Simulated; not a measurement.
# NdC2: what the fields show

```
Nd C
1.0
     3.74562    0.00000    0.00000
     0.00000    3.74562    0.00000
     0.00000    0.00000    6.31965
Nd C
2 4
Direct
  0.00000 0.00000 0.00000
  0.50000 0.50000 0.50000
  0.00000 0.00000 0.60257
  0.50000 0.50000 0.10257
  0.00000 0.00000 0.39743
  0.50000 0.50000 0.89743
```

Space group I4/mmm; the SCF solution may not be the lowest one; no Hubbard U on the f states and no spin–orbit coupling; spin-polarised.

The calculation used Kohn-Sham DFT of a periodic cell, PBEsol, built-in PAW.

Core electrons are frozen (PAW), and the valence fields are smoothed inside the atomic spheres.

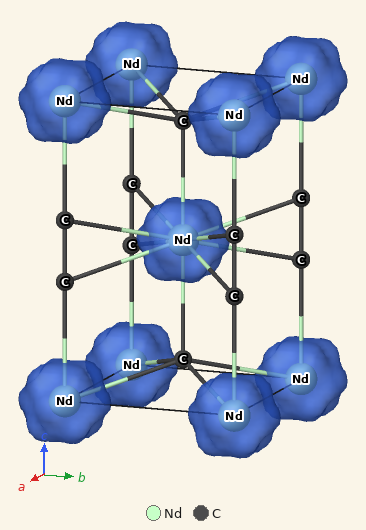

Figure 1. Isosurfaces of the spin density (up minus down) at +0.15 (blue) and −0.15 e/Å³ (red), seen slightly off an axis. Sticks mark near contacts.

Q: Which atoms carry the moments, and with what signs?

A: The spin density sits on Nd: +3.0 μB (×2) in one cell of 6 atoms: parallel moments, as they must be, since the calculation's own cell holds one magnetic site. The cell of the calculation (3 atoms) carries 3.3 μB of net spin moment. Only one sign reaches the isovalue.

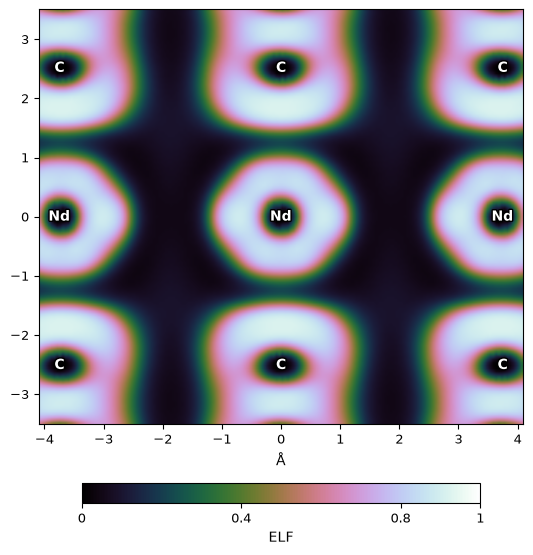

Figure 2. Electron localisation function on the (100) plane of the conventional cell.

Q: Interpret the plot.

A: The plane passes through Nd and C nuclei.
Nd–C (2.51 Å): the ELF peaks at about 0.90 in the valence shell of C, 0.7 Å from its nucleus, and drops to about 0.20 between the two atoms (no localised pair shows between them).
The features right at Nd lie inside the PAW spheres, where the map follows smoothed inner orbitals and isn't to be read closely.

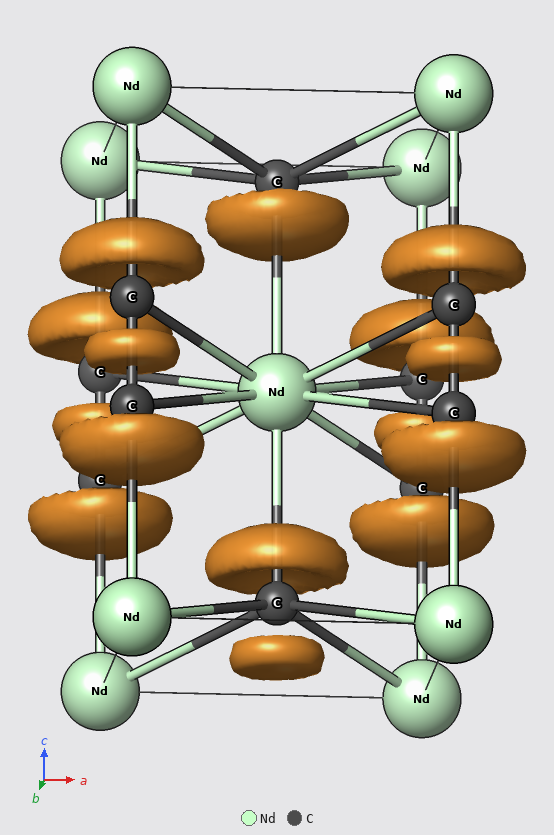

Figure 3. Isosurface of the electron localisation function at 0.8 (orange), seen at an oblique angle. Only the valence region is drawn (cores and ρ < 0.01 e/Å³ removed). Sticks mark near contacts.

Q: Where are the electrons localised?

A: The ELF exceeds this value in two regions between bonded C–C atoms and four lobes of the valence shell of C pointing towards Nd, counted in one cell of 6 atoms. Any copies at cell faces, edges or corners count once. Profiles from the grid: C–C (1.30 Å): the ELF peaks at about 0.90 between the atoms.

Cost: the PBEsol cell relaxation behind this (3 atoms in its input) took 61 s of wall time on 2 threads of Arm Neoverse V1, with a peak memory of 0.47 GiB. Launch command: `dft run input.yaml --threads 2 --pin off --max-ram 5632MiB --backend cpu --events-out ev --progress --plain --runs-dir out`. The host was shared, so the time is rough. The program was a development build.
